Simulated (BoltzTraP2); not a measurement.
# BP: Seebeck coefficient across the gap

BP, cubic, space group F4̄3m (No. 216), a = 4.538 Å. Bands from Quantum ESPRESSO with PBE, interpolated and summed by BoltzTraP2 with a constant relaxation time.

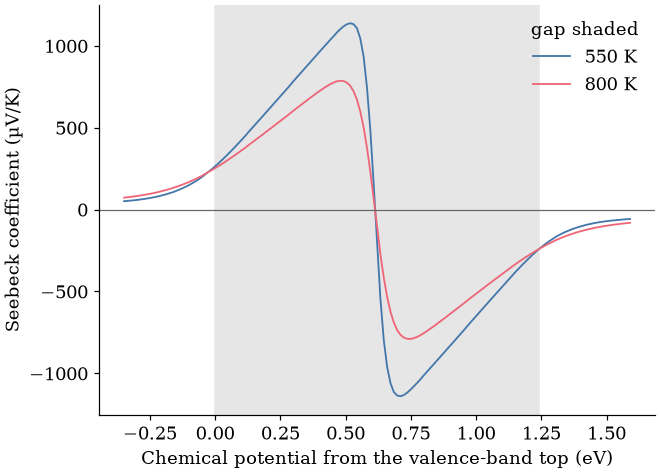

At 550 K S reaches 1138 µV/K on the hole side of the gap and −1140 µV/K on the electron side. It passes through zero at 0.61 eV, where the parts of holes and electrons cancel, close to the middle of the gap. The rule of Goldsmid and Sharp, E_g ≈ 2e|S|T at the largest |S|, gives 1.25 eV; the gap of these bands is 1.24 eV. PBE tends to make gaps too small, and the peaks with them.

Values given without a source come from calculations.

Measured cost of this study's runs, whether or not they are used above (PBE, BP, 2 atoms), on shared hosts:

| program | run | k-mesh | cutoff | dense mesh | hardware | wall time |
| --- | --- | --- | --- | --- | --- | --- |
| Quantum ESPRESSO's pw.x | SCF | 10×10×10 | 45 Ry | – | 8 MPI ranks of Arm Neoverse V1 | 1.9 s |
| Quantum ESPRESSO's pw.x | states at fixed density | 20×20×20 | 45 Ry | 20×20×20 | 8 MPI ranks of Arm Neoverse V1 | 4 s |
| BoltzTraP2 | BoltzTraP2 interpolation and integration | – | – | 20×20×20 | 8 threads of Arm Neoverse V1 | 8.4 s |

Each time is that of one step. Some steps read the files of earlier runs, which need not all be listed here.

[This study's Quantum ESPRESSO runs used version 7.5.]
